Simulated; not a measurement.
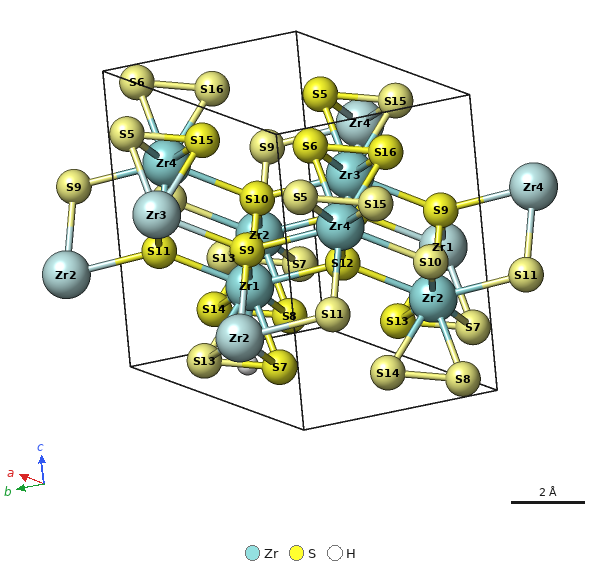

*The structure as given in the input (ball-and-stick view of the cell of the calculation, seen at an oblique angle; neighbours outside the cell are drawn fainter; atoms are numbered from 1 in the order of the input). An atom can appear more than once, as a periodic image.*

## Geometry relaxation of Zr$_{4}$HS$_{12}$ (charge +1) (part 1 of 3)

System: Zr$_{4}$HS$_{12}$ (defect cell, 17 atoms in the cell, total charge +1).
Method: DFT PBE+D3(BJ), scalar-relativistic, plane waves, PAW, no spin polarisation.

The structure derives from a Materials Project entry. It belongs to a series of runs on one base structure; here: H interstitial, charge +1, atoms relaxed. Figures and captions count atoms from 1; the log counts them from 0 in places.

The input:
```yaml
crystal:
  lattice:
    - [5.0855085963, 3.6094684818, 0.0218585252]
    - [5.0855085963, -3.6094684818, 0.0218585252]
    - [1.1283849132, 0.0, -8.8280336076]
  atoms:
    - { symbol: Zr, position: [0.5167021583, 0.7667021583, 0.3436378541] }
    - { symbol: Zr, position: [0.0167021583, 0.2667021583, 0.3436378541] }
    - { symbol: Zr, position: [0.4832978417, 0.2332978417, 0.6563621459] }
    - { symbol: Zr, position: [0.9832978417, 0.7332978417, 0.6563621459] }
    - { symbol: S, position: [0.8144894283, 0.0644894283, 0.8357621934] }
    - { symbol: S, position: [0.3144894283, 0.5644894283, 0.8357621934] }
    - { symbol: S, position: [0.1855105717, 0.9355105717, 0.1642378066] }
    - { symbol: S, position: [0.6855105717, 0.4355105717, 0.1642378066] }
    - { symbol: S, position: [0.2438545781, 0.9938545781, 0.5558212698] }
    - { symbol: S, position: [0.7438545781, 0.4938545781, 0.5558212698] }
    - { symbol: S, position: [0.7561454219, 0.0061454219, 0.4441787302] }
    - { symbol: S, position: [0.2561454219, 0.5061454219, 0.4441787302] }
    - { symbol: S, position: [0.3898333493, 0.1398333493, 0.169382984] }
    - { symbol: S, position: [0.8898333493, 0.6398333493, 0.169382984] }
    - { symbol: S, position: [0.6101666507, 0.8601666507, 0.830617016] }
    - { symbol: S, position: [0.1101666507, 0.3601666507, 0.830617016] }
    - { symbol: H, position: [0.5338844442, 0.7999987994, 0.0802466474] }
total_charge: 1
basis:
  ecutwfc: 420
  xc_grid: 2
kpoints:
  mp_grid: { grid: [3, 3, 2], shift: [0.0, 0.0, 0.5] }
hamiltonian:
  xc: pbe
  dispersion: d3bj
scf:
  occupations: { method: gaussian, width: 0.02 }
output:
  forces: true
  stress: false
  eigenvalues: true
  write_density: true
  write_potential: true
  elf: true
  volumetric_format: npy
relax:
  adjacent_minimum: "off"
  f_tol: 0.02
  max_steps: 60
```

Run on 4 threads of Intel Xeon (Sapphire Rapids), 16 GiB of memory available, shared host.

Run as:
```bash
dft run input.yaml --threads 4 --pin off --max-ram 10240MiB --backend cpu --events-out ev --progress --plain --runs-dir out
```

Output:
```
Engine: dft, x86_64-unknown-linux-gnu
Pseudopotentials: kind: paw
Pseudopotential: Zr, paw, valence charge 12, recommended cutoff 420 eV (normal), Zr.paw
Pseudopotential: S, paw, valence charge 6, recommended cutoff 420 eV (normal), S.paw
Pseudopotential: H, paw, valence charge 1, recommended cutoff 420 eV (normal), H.paw
Functional definition: PBE
  parameter kappa = 0.804
  parameter beta = 0.06672455060314922
  exchange = pbe_x(kappa = kappa, mu = beta*pi^2/3)
  correlation = pbe_c(beta = beta)
Crystal: 17 atoms, lattice volume = 324.273 Å³
Basis set: ecut = 420 eV, 6321 PW (Γ), exchange–correlation on 90×90×120 points (8 copies of the dense FFT grid, shifted against one another)
Bands: 77, of which v1, the nominal top of the filled ones, is band 60 counted from 1 (59 counted from 0)
Symmetry: 1 space group operations
Space group: P1 (ITA 1), of the structure as read, at distance tolerance 6.9e-5 Å
k-points: 9 of 18 (time reversal used)
Non-local potential: Zr, projectors of the file, l = 0: 3, l = 1: 2, l = 2: 2, l = 3: 2
Non-local potential: S, projectors of the file, l = 0: 2, l = 1: 2, l = 2: 2
Non-local potential: H, projectors of the file, l = 0: 2, l = 1: 1
PAW form: soft (Blöchl's): semilocal exchange-correlation on the pseudo side does not see the compensation charge
PAW one-centre angular grid: Zr, 590 points (default); XC on 64 Gauss nodes
PAW one-centre angular grid: S, 110 points (default); XC on 64 Gauss nodes
PAW one-centre angular grid: H, 110 points (default); XC on 64 Gauss nodes
Initial density: superposition of atomic densities (neutral atoms scaled as one to the charged cell's electrons: chi_scale 0, normalization atom), corrected by the library's trained network
Initial wavefunctions: pseudopotential atomic-orbital guess
Functional: x = pbe(κ = 0.804, μ = 0.2195149727645171), c = pbe(β = 0.06672455060314922)
SCF iter   1: F=—  HF=-27608.333933 eV  |F-HF|=—  |Δ(HF+E_count)|=         —  Δρ=1.78e-2  dr2=4.83e0  ethr=1.77e-3  ⟨swp⟩=6.0  Hψ=2726  notcnv=0  defer=27
preconditioner: auto → Resta (q_TF=auto, 2.312 Å⁻¹)  ε∞=6.4  [insulator: Δε(μ)=0.724 eV  Ē_g=8.310 eV  σ=0.020 eV  W_gap=1.00  n_scr=70 (ndim 8)  ℏωp=19.3 eV  f_vac=0.005  D(μ)=0.00/eV (n_scr^D=0)  ε∞_Penn≈6.4]
SCF iter   2: F=—  HF=-27607.605320 eV  |F-HF|=—  |Δ(HF+E_count)|=   7.29e-1  Δρ=5.44e-3  dr2=2.03e-1  ethr=1.77e-3  ⟨swp⟩=3.2  Hψ=1098  notcnv=0  defer=109
SCF iter   3: F=—  HF=-27607.570052 eV  |F-HF|=—  |Δ(HF+E_count)|=   3.53e-2  Δρ=2.37e-3  dr2=3.44e-2  ethr=1.69e-4  ⟨swp⟩=2.0  Hψ=916  notcnv=0  defer=109
SCF iter   4: F=—  HF=-27607.565931 eV  |F-HF|=—  |Δ(HF+E_count)|=   4.12e-3  Δρ=7.76e-4  dr2=3.11e-3  ethr=2.87e-5  ⟨swp⟩=2.0  Hψ=1090  notcnv=0  defer=109
SCF iter   5: F=—  HF=-27607.566198 eV  |F-HF|=—  |Δ(HF+E_count)|=   2.67e-4  Δρ=2.19e-4  dr2=2.42e-4  ethr=2.59e-6  ⟨swp⟩=2.1  Hψ=1036  notcnv=0  defer=109
SCF iter   6: F=—  HF=-27607.566331 eV  |F-HF|=—  |Δ(HF+E_count)|=   1.33e-4  Δρ=7.04e-5  dr2=3.02e-5  ethr=2.02e-7  ⟨swp⟩=2.0  Hψ=942  notcnv=0  defer=109
SCF iter   7: F=-27607.566360 eV  HF=-27607.566361 eV  |F-HF|=5.53e-7  |Δ(HF+E_count)|=   3.02e-5  Δρ=2.67e-5  dr2=5.20e-6  ethr=8.33e-9  ⟨swp⟩=18.0  Hψ=6552  notcnv=0
SCF 1 converged in 7 iterations: F = -27607.566360 eV  dr2 = 5.20e-6
  Residual-converged pass: ⟨swp⟩=1.0  Hψ=729  notcnv=0  max |occ|·‖R‖ = 7.0e-9 eV (tolerance 1.0e-8 eV)  dr2=5.20e-6  dr2_onsite=1.11e-7  max |Δocc| = 2.0e-65
  greatest PAW one-centre occupation: 0.995 electrons in one spin orbital (limit 2), on the Zr atom at site 1 (counted from 0), in its partial waves of l = 0
relax step   1: F+E_penalty+E_count = -27607.56636023 eV  Δ(F+E_penalty+E_count) = +0.000e0 eV  max|allowed force component| = 1.132e0 eV/Å  Δτ_max = 0.0000 Å  (7 SCF iters, dr2 threshold 1.00e-5 eV, accepted)
Initial density: handed on by an earlier stage of this run
Initial wavefunctions: those handed on with the density
iter 1 solved again at ethr=1.34e-4 eV; its pass at ethr=3.10e-3 eV (dr2=1.60e-1 eV) is discarded
SCF iter   1: F=—  HF=-27608.078115 eV  |F-HF|=—  |Δ(HF+E_count)|=         —  Δρ=5.86e-3  dr2=1.59e-1  ethr=1.34e-4  ⟨swp⟩=2.0  Hψ=2269  notcnv=0  defer=109
preconditioner: auto → Resta (q_TF=auto, 2.312 Å⁻¹)  ε∞=6.2  [insulator: Δε(μ)=0.883 eV  Ē_g=8.463 eV  σ=0.020 eV  W_gap=1.00  n_scr=70 (ndim 8)  ℏωp=19.3 eV  f_vac=0.007  D(μ)=0.00/eV (n_scr^D=0)  ε∞_Penn≈6.2]
SCF iter   2: F=—  HF=-27608.048490 eV  |F-HF|=—  |Δ(HF+E_count)|=   2.96e-2  Δρ=2.96e-3  dr2=3.13e-2  ethr=1.33e-4  ⟨swp⟩=2.6  Hψ=898  notcnv=0  defer=109
SCF iter   3: F=—  HF=-27608.042251 eV  |F-HF|=—  |Δ(HF+E_count)|=   6.24e-3  Δρ=7.74e-4  dr2=2.82e-3  ethr=2.61e-5  ⟨swp⟩=2.0  Hψ=921  notcnv=0  defer=109
SCF iter   4: F=—  HF=-27608.042035 eV  |F-HF|=—  |Δ(HF+E_count)|=   2.16e-4  Δρ=2.26e-4  dr2=2.43e-4  ethr=2.35e-6  ⟨swp⟩=2.0  Hψ=929  notcnv=0  defer=109
SCF iter   5: F=-27608.042073 eV  HF=-27608.042069 eV  |F-HF|=4.63e-6  |Δ(HF+E_count)|=   3.39e-5  Δρ=7.95e-5  dr2=2.50e-5  ethr=6.67e-8  ⟨swp⟩=15.8  Hψ=6356  notcnv=0
SCF 2 converged in 5 iterations: F = -27608.042073 eV  dr2 = 2.50e-5
relax step   2: F+E_penalty+E_count = -27608.04207350 eV  Δ(F+E_penalty+E_count) = -4.757e-1 eV  max|allowed force component| = 1.711e0 eV/Å  Δτ_max = 0.1950 Å  (5 SCF iters, dr2 threshold 8.00e-5 eV, accepted)
SCF iter   1: F=—  HF=-27608.505186 eV  |F-HF|=—  |Δ(HF+E_count)|=         —  Δρ=5.96e-3  dr2=1.32e-1  ethr=1.30e-3  ⟨swp⟩=4.2  Hψ=1461  notcnv=0  defer=109
preconditioner: auto → Resta (q_TF=auto, 2.312 Å⁻¹)  ε∞=6.2  [insulator: Δε(μ)=0.934 eV  Ē_g=8.452 eV  σ=0.020 eV  W_gap=1.00  n_scr=70 (ndim 8)  ℏωp=19.3 eV  f_vac=0.006  D(μ)=0.00/eV (n_scr^D=0)  ε∞_Penn≈6.2]
SCF iter   2: F=—  HF=-27608.482968 eV  |F-HF|=—  |Δ(HF+E_count)|=   2.22e-2  Δρ=3.07e-3  dr2=2.82e-2  ethr=1.10e-4  ⟨swp⟩=2.0  Hψ=843  notcnv=0  defer=111
SCF iter   3: F=—  HF=-27608.478336 eV  |F-HF|=—  |Δ(HF+E_count)|=   4.63e-3  Δρ=7.37e-4  dr2=3.01e-3  ethr=2.35e-5  ⟨swp⟩=2.3  Hψ=916  notcnv=0  defer=111
SCF iter   4: F=—  HF=-27608.478089 eV  |F-HF|=—  |Δ(HF+E_count)|=   2.46e-4  Δρ=2.33e-4  dr2=2.97e-4  ethr=2.51e-6  ⟨swp⟩=2.0  Hψ=847  notcnv=0  defer=111
SCF iter   5: F=-27608.478128 eV  HF=-27608.478124 eV  |F-HF|=4.05e-6  |Δ(HF+E_count)|=   3.47e-5  Δρ=7.07e-5  dr2=2.27e-5  ethr=8.33e-8  ⟨swp⟩=15.8  Hψ=6422  notcnv=0
SCF 3 converged in 5 iterations: F = -27608.478128 eV  dr2 = 2.27e-5
  greatest PAW one-centre occupation: 0.995 electrons in one spin orbital (limit 2), on the Zr atom at site 3 (counted from 0), in its partial waves of l = 0
relax step   3: F+E_penalty+E_count = -27608.47812817 eV  Δ(F+E_penalty+E_count) = -4.361e-1 eV  max|allowed force component| = 2.123e0 eV/Å  Δτ_max = 0.1950 Å  (5 SCF iters, dr2 threshold 1.00e-4 eV, accepted)
SCF iter   1: F=—  HF=-27608.837785 eV  |F-HF|=—  |Δ(HF+E_count)|=         —  Δρ=6.20e-3  dr2=9.86e-2  ethr=8.43e-4  ⟨swp⟩=5.0  Hψ=1829  notcnv=0  defer=108
preconditioner: auto → Resta (q_TF=auto, 2.312 Å⁻¹)  ε∞=6.2  [insulator: Δε(μ)=0.883 eV  Ē_g=8.479 eV  σ=0.020 eV  W_gap=1.00  n_scr=70 (ndim 8)  ℏωp=19.3 eV  f_vac=0.006  D(μ)=0.00/eV (n_scr^D=0)  ε∞_Penn≈6.2]
SCF iter   2: F=—  HF=-27608.822757 eV  |F-HF|=—  |Δ(HF+E_count)|=   1.50e-2  Δρ=3.20e-3  dr2=2.15e-2  ethr=8.22e-5  ⟨swp⟩=2.3  Hψ=1141  notcnv=0  defer=106
SCF iter   3: F=—  HF=-27608.819565 eV  |F-HF|=—  |Δ(HF+E_count)|=   3.19e-3  Δρ=5.52e-4  dr2=1.34e-3  ethr=1.80e-5  ⟨swp⟩=2.0  Hψ=1039  notcnv=0  defer=106
SCF iter   4: F=—  HF=-27608.819501 eV  |F-HF|=—  |Δ(HF+E_count)|=   6.40e-5  Δρ=1.81e-4  dr2=2.07e-4  ethr=1.11e-6  ⟨swp⟩=2.0  Hψ=875  notcnv=0  defer=106
SCF iter   5: F=-27608.819504 eV  HF=-27608.819512 eV  |F-HF|=8.39e-6  |Δ(HF+E_count)|=   1.09e-5  Δρ=6.36e-5  dr2=2.69e-5  ethr=8.33e-8  ⟨swp⟩=16.2  Hψ=6342  notcnv=0
SCF 4 converged in 5 iterations: F = -27608.819504 eV  dr2 = 2.69e-5
relax step   4: F+E_penalty+E_count = -27608.81950353 eV  Δ(F+E_penalty+E_count) = -3.414e-1 eV  max|allowed force component| = 1.410e0 eV/Å  Δτ_max = 0.1950 Å  (5 SCF iters, dr2 threshold 1.00e-4 eV, accepted)
SCF iter   1: F=—  HF=-27609.180176 eV  |F-HF|=—  |Δ(HF+E_count)|=         —  Δρ=8.27e-3  dr2=1.39e-1  ethr=1.80e-3  ⟨swp⟩=4.4  Hψ=1569  notcnv=0  defer=108
preconditioner: auto → Resta (q_TF=auto, 2.312 Å⁻¹)  ε∞=6.1  [insulator: Δε(μ)=0.956 eV  Ē_g=8.550 eV  σ=0.020 eV  W_gap=1.00  n_scr=70 (ndim 8)  ℏωp=19.3 eV  f_vac=0.008  D(μ)=0.00/eV (n_scr^D=0)  ε∞_Penn≈6.1]
SCF iter   2: F=—  HF=-27609.158425 eV  |F-HF|=—  |Δ(HF+E_count)|=   2.18e-2  Δρ=4.49e-3  dr2=3.47e-2  ethr=1.16e-4  ⟨swp⟩=2.0  Hψ=839  notcnv=0  defer=114
SCF iter   3: F=—  HF=-27609.153809 eV  |F-HF|=—  |Δ(HF+E_count)|=   4.62e-3  Δρ=8.05e-4  dr2=3.73e-3  ethr=2.89e-5  ⟨swp⟩=2.1  Hψ=1015  notcnv=0  defer=114
SCF iter   4: F=—  HF=-27609.153394 eV  |F-HF|=—  |Δ(HF+E_count)|=   4.15e-4  Δρ=2.34e-4  dr2=1.84e-4  ethr=3.10e-6  ⟨swp⟩=2.0  Hψ=858  notcnv=0  defer=114
SCF iter   5: F=-27609.153452 eV  HF=-27609.153457 eV  |F-HF|=4.84e-6  |Δ(HF+E_count)|=   6.33e-5  Δρ=8.12e-5  dr2=3.52e-5  ethr=8.33e-8  ⟨swp⟩=15.6  Hψ=6412  notcnv=0
SCF 5 converged in 5 iterations: F = -27609.153452 eV  dr2 = 3.52e-5
relax step   5: F+E_penalty+E_count = -27609.15345249 eV  Δ(F+E_penalty+E_count) = -3.339e-1 eV  max|allowed force component| = 6.943e-1 eV/Å  Δτ_max = 0.1949 Å  (5 SCF iters, dr2 threshold 1.00e-4 eV, accepted)
SCF iter   1: F=—  HF=-27609.213132 eV  |F-HF|=—  |Δ(HF+E_count)|=         —  Δρ=3.34e-3  dr2=3.54e-2  ethr=1.60e-4  ⟨swp⟩=3.0  Hψ=1347  notcnv=0  defer=114
preconditioner: auto → Resta (q_TF=auto, 2.312 Å⁻¹)  ε∞=6.1  [insulator: Δε(μ)=1.042 eV  Ē_g=8.601 eV  σ=0.020 eV  W_gap=1.00  n_scr=70 (ndim 8)  ℏωp=19.3 eV  f_vac=0.008  D(μ)=0.00/eV (n_scr^D=0)  ε∞_Penn≈6.1]
SCF iter   2: F=—  HF=-27609.205778 eV  |F-HF|=—  |Δ(HF+E_count)|=   7.35e-3  Δρ=1.64e-3  dr2=6.80e-3  ethr=2.95e-5  ⟨swp⟩=3.0  Hψ=1263  notcnv=0  defer=114
SCF iter   3: F=—  HF=-27609.204495 eV  |F-HF|=—  |Δ(HF+E_count)|=   1.28e-3  Δρ=3.02e-4  dr2=2.88e-4  ethr=5.66e-6  ⟨swp⟩=2.0  Hψ=1015  notcnv=0  defer=114
SCF iter   4: F=-27609.204506 eV  HF=-27609.204516 eV  |F-HF|=1.04e-5  |Δ(HF+E_count)|=   2.07e-5  Δρ=8.44e-5  dr2=4.37e-5  ethr=8.33e-8  ⟨swp⟩=15.9  Hψ=6532  notcnv=0
SCF 6 converged in 4 iterations: F = -27609.204506 eV  dr2 = 4.37e-5
relax step   6: F+E_penalty+E_count = -27609.20450575 eV  Δ(F+E_penalty+E_count) = -5.105e-2 eV  max|allowed force component| = 1.126e-1 eV/Å  Δτ_max = 0.0596 Å  (4 SCF iters, dr2 threshold 1.00e-4 eV, accepted)
SCF iter   1: F=—  HF=-27609.208248 eV  |F-HF|=—  |Δ(HF+E_count)|=         —  Δρ=3.16e-3  dr2=1.91e-2  ethr=3.70e-4  ⟨swp⟩=3.2  Hψ=1371  notcnv=0  defer=107
preconditioner: auto → Resta (q_TF=auto, 2.312 Å⁻¹)  ε∞=6.1  [insulator: Δε(μ)=1.024 eV  Ē_g=8.603 eV  σ=0.020 eV  W_gap=1.00  n_scr=70 (ndim 8)  ℏωp=19.3 eV  f_vac=0.008  D(μ)=0.00/eV (n_scr^D=0)  ε∞_Penn≈6.1]
SCF iter   2: F=—  HF=-27609.206200 eV  |F-HF|=—  |Δ(HF+E_count)|=   2.05e-3  Δρ=1.69e-3  dr2=4.58e-3  ethr=1.60e-5  ⟨swp⟩=2.0  Hψ=1054  notcnv=0  defer=107
SCF iter   3: F=—  HF=-27609.206092 eV  |F-HF|=—  |Δ(HF+E_count)|=   1.08e-4  Δρ=2.37e-4  dr2=2.34e-4  ethr=3.81e-6  ⟨swp⟩=2.3  Hψ=1004  notcnv=0  defer=107
SCF iter   4: F=—  HF=-27609.205863 eV  |F-HF|=—  |Δ(HF+E_count)|=   2.30e-4  Δρ=6.03e-5  dr2=1.92e-5  ethr=1.95e-7  ⟨swp⟩=2.0  Hψ=874  notcnv=0  defer=107
SCF iter   5: F=—  HF=-27609.205868 eV  |F-HF|=—  |Δ(HF+E_count)|=   5.43e-6  Δρ=2.09e-5  dr2=2.53e-6  ethr=1.60e-8  ⟨swp⟩=2.0  Hψ=941  notcnv=0  defer=107
SCF iter   6: F=-27609.205869 eV  HF=-27609.205869 eV  |F-HF|=3.48e-8  |Δ(HF+E_count)|=   1.43e-6  Δρ=6.13e-6  dr2=3.15e-7  ethr=6.60e-10  ⟨swp⟩=15.9  Hψ=5753  notcnv=0
SCF 7 converged in 6 iterations: F = -27609.205869 eV  dr2 = 3.15e-7
relax step   7: F+E_penalty+E_count = -27609.20586942 eV  Δ(F+E_penalty+E_count) = -1.364e-3 eV  max|allowed force component| = 2.286e-1 eV/Å  Δτ_max = 0.1141 Å  (6 SCF iters, dr2 threshold 7.92e-7 eV, accepted)
SCF iter   1: F=—  HF=-27609.217702 eV  |F-HF|=—  |Δ(HF+E_count)|=         —  Δρ=4.70e-3  dr2=4.50e-2  ethr=3.26e-4  ⟨swp⟩=3.7  Hψ=1676  notcnv=0  defer=109
preconditioner: auto → Resta (q_TF=auto, 2.312 Å⁻¹)  ε∞=6.1  [insulator: Δε(μ)=1.040 eV  Ē_g=8.605 eV  σ=0.020 eV  W_gap=1.00  n_scr=70 (ndim 8)  ℏωp=19.3 eV  f_vac=0.008  D(μ)=0.00/eV (n_scr^D=0)  ε∞_Penn≈6.1]
SCF iter   2: F=—  HF=-27609.211594 eV  |F-HF|=—  |Δ(HF+E_count)|=   6.11e-3  Δρ=2.52e-3  dr2=1.12e-2  ethr=3.75e-5  ⟨swp⟩=2.0  Hψ=1131  notcnv=0  defer=109
SCF iter   3: F=—  HF=-27609.210851 eV  |F-HF|=—  |Δ(HF+E_count)|=   7.42e-4  Δρ=3.08e-4  dr2=4.28e-4  ethr=9.34e-6  ⟨swp⟩=2.0  Hψ=1095  notcnv=0  defer=109
SCF iter   4: F=—  HF=-27609.210647 eV  |F-HF|=—  |Δ(HF+E_count)|=   2.04e-4  Δρ=9.01e-5  dr2=4.53e-5  ethr=3.57e-7  ⟨swp⟩=2.0  Hψ=872  notcnv=0  defer=109
SCF iter   5: F=—  HF=-27609.210659 eV  |F-HF|=—  |Δ(HF+E_count)|=   1.16e-5  Δρ=3.07e-5  dr2=5.49e-6  ethr=3.78e-8  ⟨swp⟩=2.0  Hψ=980  notcnv=0  defer=109
SCF iter   6: F=-27609.210662 eV  HF=-27609.210662 eV  |F-HF|=3.68e-8  |Δ(HF+E_count)|=   3.40e-6  Δρ=8.59e-6  dr2=5.99e-7  ethr=2.72e-9  ⟨swp⟩=17.4  Hψ=5815  notcnv=0
SCF 8 converged in 6 iterations: F = -27609.210662 eV  dr2 = 5.99e-7
relax step   8: F+E_penalty+E_count = -27609.21066237 eV  Δ(F+E_penalty+E_count) = -4.793e-3 eV  max|allowed force component| = 1.128e-1 eV/Å  Δτ_max = 0.1713 Å  (6 SCF iters, dr2 threshold 3.27e-6 eV, accepted)
SCF iter   1: F=—  HF=-27609.213248 eV  |F-HF|=—  |Δ(HF+E_count)|=         —  Δρ=8.65e-4  dr2=1.48e-3  ethr=9.67e-6  ⟨swp⟩=3.0  Hψ=1643  notcnv=0  defer=109
preconditioner: auto → Resta (q_TF=auto, 2.312 Å⁻¹)  ε∞=6.1  [insulator: Δε(μ)=1.057 eV  Ē_g=8.602 eV  σ=0.020 eV  W_gap=1.00  n_scr=70 (ndim 8)  ℏωp=19.3 eV  f_vac=0.008  D(μ)=0.00/eV (n_scr^D=0)  ε∞_Penn≈6.1]
SCF iter   2: F=—  HF=-27609.212850 eV  |F-HF|=—  |Δ(HF+E_count)|=   3.99e-4  Δρ=4.55e-4  dr2=3.65e-4  ethr=1.24e-6  ⟨swp⟩=2.0  Hψ=810  notcnv=0  defer=109
SCF iter   3: F=—  HF=-27609.212808 eV  |F-HF|=—  |Δ(HF+E_count)|=   4.19e-5  Δρ=5.41e-5  dr2=1.18e-5  ethr=3.05e-7  ⟨swp⟩=2.2  Hψ=986  notcnv=0  defer=109
SCF iter   4: F=-27609.212808 eV  HF=-27609.212808 eV  |F-HF|=1.58e-7  |Δ(HF+E_count)|=   3.13e-7  Δρ=1.69e-5  dr2=1.45e-6  ethr=2.59e-9  ⟨swp⟩=15.0  Hψ=5860  notcnv=0
SCF 9 converged in 4 iterations: F = -27609.212808 eV  dr2 = 1.45e-6
relax step   9: F+E_penalty+E_count = -27609.21280794 eV  Δ(F+E_penalty+E_count) = -2.146e-3 eV  max|allowed force component| = 6.227e-2 eV/Å  Δτ_max = 0.0231 Å  (4 SCF iters, dr2 threshold 3.10e-6 eV, accepted)
```

The PBE+D3(BJ) relaxation behind this (17 atoms in its input) needed 1.8 min on 4 threads of Intel Xeon Platinum 8488C (Sapphire Rapids). The machine was shared, so the time is rough. The program was a development build.
